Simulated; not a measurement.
# What the image correction does: F_i in K₂TiF₆

An F interstitial, placed in a void with 6 neighbours (F_i) in K₂TiF₆ (P3̄m1), in a supercell of 54 atoms, by PBEsol. The same total energies are turned into formation energies twice: with the image charges screened by the host's static dielectric constant, and with no image correction.

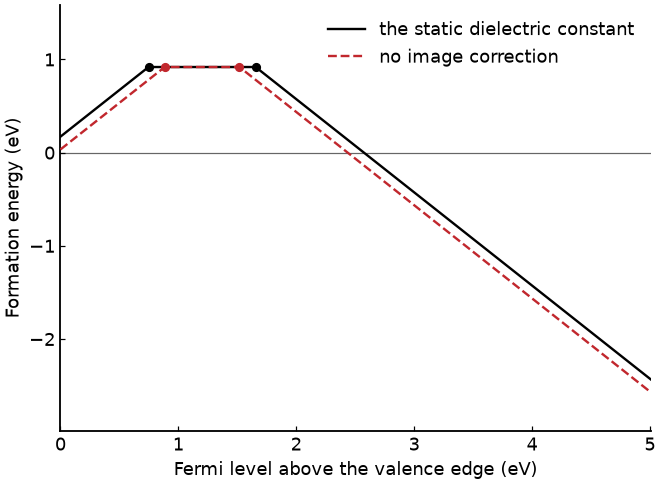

| charge state | static dielectric constant (eV) | no image correction (eV) | difference (eV) |
| --- | --- | --- | --- |
| +1 | 0.17 | 0.03 | −0.14 |
| 0 | 0.92 | 0.92 | 0.00 |
| −1 | 2.57 | 2.44 | −0.14 |

A very large dielectric constant was given, which removes the image correction; the state −1 shifts down by 0.14 eV, while the neutral one stays. ε(+1/0) moves from 0.75 to 0.88 eV above the valence edge. Energies are for the Fermi level at the valence edge, with pure elements as references.

Values given without a source come from calculations.

Wall times in the study that this comes from, which may hold more runs than are used here, all on 4 threads of Arm Neoverse V1, shared host:

| run | level | formula | atoms | charge | k-mesh | cutoff | runs | wall time |
| --- | --- | --- | --- | --- | --- | --- | --- | --- |
| relaxation of atoms | PBEsol | K12Ti6F37 | 55 | -1 | 1×1×1 | 420 eV | 1 | 4.6 min |
| relaxation of atoms | PBEsol, spin-polarised | K12Ti6F37 | 55 | 0 | 1×1×1 | 420 eV | 1 | 8.8 min |
| relaxation of atoms | PBEsol | K12Ti6F37 | 55 | +1 | 1×1×1 | 420 eV | 1 | 6.8 min |
| relaxation of atoms | PBEsol, spin-polarised | K12Ti6F37 | 55 | +1 | 1×1×1 | 420 eV | 1 | 7.2 min |
| relaxation of atoms | PBEsol | K2TiF6 | 27 | 0 | 1×1×2 | 420 eV | 1 | 4.8 s |
| SCF and bands | PBEsol | K2TiF6 | 9 | 0 | 6×6×6 | 420 eV | 2 | 9.8 to 10 s each |
| SCF, from a saved state | PBEsol | K12Ti6F37 | 55 | -1 | 2×2×2 | 420 eV | 1 | 67 s |
| SCF, from a saved state | PBEsol, spin-polarised | K12Ti6F37 | 55 | 0 | 2×2×2 | 420 eV | 3 | 4 to 5.4 min each |
| SCF and fields at the nuclei, from a saved state | PBEsol, spin-polarised | K12Ti6F37 | 55 | 0 | 2×2×2 | 420 eV | 1 | 2 min |
| SCF, from a saved state | PBEsol | K12Ti6F37 | 55 | +1 | 2×2×2 | 420 eV | 1 | 64 s |
| SCF and fields at the nuclei, from a saved state | PBEsol, spin-polarised | K12Ti6F37 | 55 | +1 | 2×2×2 | 420 eV | 1 | 2.1 min |
| SCF | PBEsol | K2TiF6 | 27 | 0 | 2×2×4 | 420 eV | 1 | 10 s |
| place-levels (post-processing) | PBEsol | K12Ti6F37 | 55 | 0 | – | – | 1 | 0.46 s |
| place-levels (post-processing) (altered settings) | PBEsol | K12Ti6F37 | 55 | 0 | – | – | 1 | 0.46 s |

Each time is that of one step. Some steps read the files of earlier runs, which need not all be listed here.
